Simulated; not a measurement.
# NaMoH4: one candidate of a structure search

The task: take a trial cell of NaMoH4 to zero force and stress.

Program: an electronic-structure code. Level of theory: DFT PBE, scalar-relativistic, plane waves, PAW. These are calculated values, not measurements.

## (1) The system as given

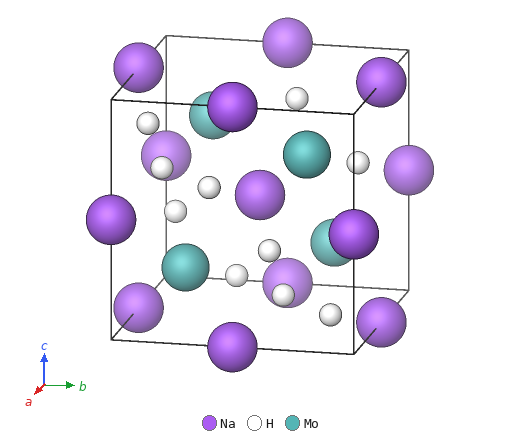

Start, viewed slightly off an axis; sodium purple, hydrogen white, molybdenum teal. The cell drawn here is the conventional one.

Coordinates:

```
Na H Mo
1.0
     0.00000    3.21139    3.21139
     3.21139    0.00000    3.21139
     3.21139    3.21139    0.00000
Na H Mo
1 4 1
Direct
  0.50000 0.50000 0.50000
  0.37211 0.87596 0.87596
  0.87596 0.37211 0.87596
  0.87596 0.87596 0.37211
  0.87596 0.87596 0.87596
  0.25000 0.25000 0.25000
```

The cell is invented: species swapped into a database cell of DyNi4Au (F-43m, No. 216), with Na on the Dy sites, H on the Ni sites and Mo on the Au sites. Its size is a rough estimate.

## (2) The guess as it stands, on a coarse mesh

input.yaml reads:

```yaml
crystal:
  lattice:
    - [0.0, 3.21139019, 3.21139019]
    - [3.21139019, 0.0, 3.21139019]
    - [3.21139019, 3.21139019, 0.0]
  atoms:
    - { symbol: Na, position: [0.5, 0.5, 0.5] }
    - { symbol: H, position: [0.37211287, 0.87596238, 0.87596238] }
    - { symbol: H, position: [0.87596238, 0.37211287, 0.87596238] }
    - { symbol: H, position: [0.87596238, 0.87596238, 0.37211287] }
    - { symbol: H, position: [0.87596238, 0.87596238, 0.87596238] }
    - { symbol: Mo, position: [0.25, 0.25, 0.25] }
basis:
  ecutwfc: 420
kpoints:
  mp_grid: { grid: [6, 6, 6] }
hamiltonian:
  xc: pbe
scf:
  occupations: { method: gaussian, width: 0.1 }
  lower_state_search: "off"
output:
  forces: true
  stress: true
  eigenvalues: true
```

Run with:

```
dft run input.yaml --threads 1 --pin off --max-ram 2048MiB --backend cpu --events-out ev --progress --plain --runs-dir out
```

Log (excerpt; [...] marks lines left out):

```text
[...]
SCF converged after 7 iterations
Free energy (F): -6497.544839 eV
[...]
E sigma→0 (E₀):  -6497.528629 eV
Entropy (-TS):   -0.032419 eV (-5.403 meV/atom)
Fermi energy:    5.331762 eV
[...]
--- Forces (eV/Å), atoms counted from 1 ---
  atom   1  Na     0.00000000    -0.00000000    -0.00000000
  atom   2  H      0.17839529    -0.17839529    -0.17839529
  atom   3  H     -0.17839529     0.17839529    -0.17839529
  atom   4  H     -0.17839529    -0.17839529     0.17839529
  atom   5  H      0.17839529     0.17839529     0.17839529
  atom   6  Mo    -0.00000000     0.00000000     0.00000000
[...]
--- Stress (GPa, compression-positive) ---
      -15.082787       0.000000       0.000000
        0.000000     -15.082787       0.000000
       -0.000000       0.000000     -15.082787
  P = ⅓ Tr σ = -15.0828 GPa (-150.828 kbar)
--- Band table (eV; the first three rows and the last of 16) ---
  k-point 0: bands = ["-55.7657", "-46.1638", "-29.8257", "-29.8257", "-29.8257", "-18.1068", "-18.1068", "-18.1068", "-1.7451", "3.9568", "3.9568", "3.9568", "4.9976", "4.9976", "6.7918", "6.7918", "6.7918", "10.5417", "12.3827", "12.3827"]
[...]
```

Run time: 2 s. Hardware: 1 thread of Arm Neoverse V2, shared host; peak memory 0.38 GiB.

From the probe: pressure -15.1 GPa, largest force 0.31 eV/Å, gap on this mesh none (metal). A cheap, loose relaxation comes first.

(Continued in part 2 of 4.)
